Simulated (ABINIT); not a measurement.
Input file:

```
# Datasets: ground state, then fixed potential
ndtset 2

# Pseudopotentials
pp_dirpath "./"
pseudos "Sn.GGA_PBE-JTH_sp.xml, Sr.GGA_PBE-JTH.xml, O.GGA_PBE-JTH.xml"

# Structure
acell 3*1.0 Angstrom
rprim
     5.1200000000     0.0000000000     0.0000000000
     0.0000000000     5.1200000000     0.0000000000
     0.0000000000     0.0000000000     5.1200000000
ntypat 3
znucl 50 38 8
natom 5
typat 1 2 2 2 3
xred
     0.0000000000     0.0000000000     0.0000000000
     0.5000000000     0.5000000000     0.0000000000
     0.5000000000     0.0000000000     0.5000000000
     0.0000000000     0.5000000000     0.5000000000
     0.5000000000     0.5000000000     0.5000000000

# Plane-wave basis
ecut 23.0
pawecutdg 45.0
pawxcdev 0

# Exchange and correlation
ixc -120135

# Bands and occupations
occopt 3
tsmear 0.05 eV

# SCF cycle
nstep 100

# Output
iomode 3
prtwf 0
prteig 0
prtebands 0
enunit 1
prtden1 1
prtvha1 1
prtvclmb1 1
prtpot1 1

# Dataset 1
kptopt1 1
ngkpt1 5 5 5
nshiftk1 1
shiftk1 0.0 0.0 0.0
nband1 24
tolvrs1 1.0e-9

# Dataset 2: bands along G-X-M-G-R-X
iscf2 -2
getden2 1
nband2 30
nbdbuf2 4
tolwfr2 1.0e-11
kptopt2 -5
ndivsm2 5
prteig2 1
kptbounds2
     0.0000000000     0.0000000000     0.0000000000
     0.0000000000     0.5000000000     0.0000000000
     0.5000000000     0.5000000000     0.0000000000
     0.0000000000     0.0000000000     0.0000000000
     0.5000000000     0.5000000000     0.5000000000
     0.0000000000     0.5000000000     0.0000000000
```

Command:

```sh
abinit run.abi > log 2>&1
```

Below, planes, directions and counts refer to the conventional cell (a = 5.12 Å, b = 5.12 Å, c = 5.12 Å, α = 90.00°, β = 90.00°, γ = 90.00°).

Space group Pm-3m.

Method: ABINIT 10.8.3, Kohn-Sham DFT of a periodic cell, AM05, JTH PAW PBE v2.0 sp.

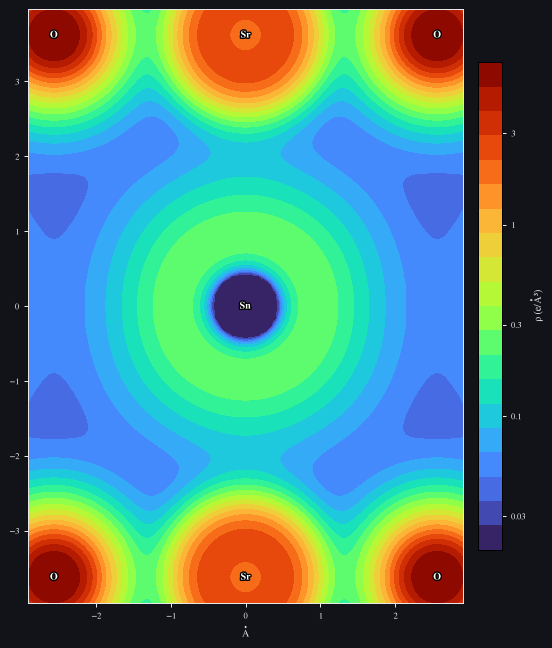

Sr3SnO. Valence charge density (pseudo) on the (011̄) plane of the conventional cell.

Core electrons are frozen (PAW), and the valence fields are smoothed inside the atomic spheres.

Read the bonding off the picture.

The plane passes through Sn, Sr and O nuclei. Sr–O (2.56 Å): ρ at the midpoint is about 0.24 e/Å³. Sr–Sn (3.62 Å): the density is about 0.11 e/Å³ at the midpoint. Between the atoms the lowest density in this plane is 0.04 e/Å³.

The AM05 band structure behind this (5 atoms in its input) took 1.9 min (wall time) on one thread of Intel Xeon 6975P-C (Granite Rapids). The host was shared, so the time is rough.
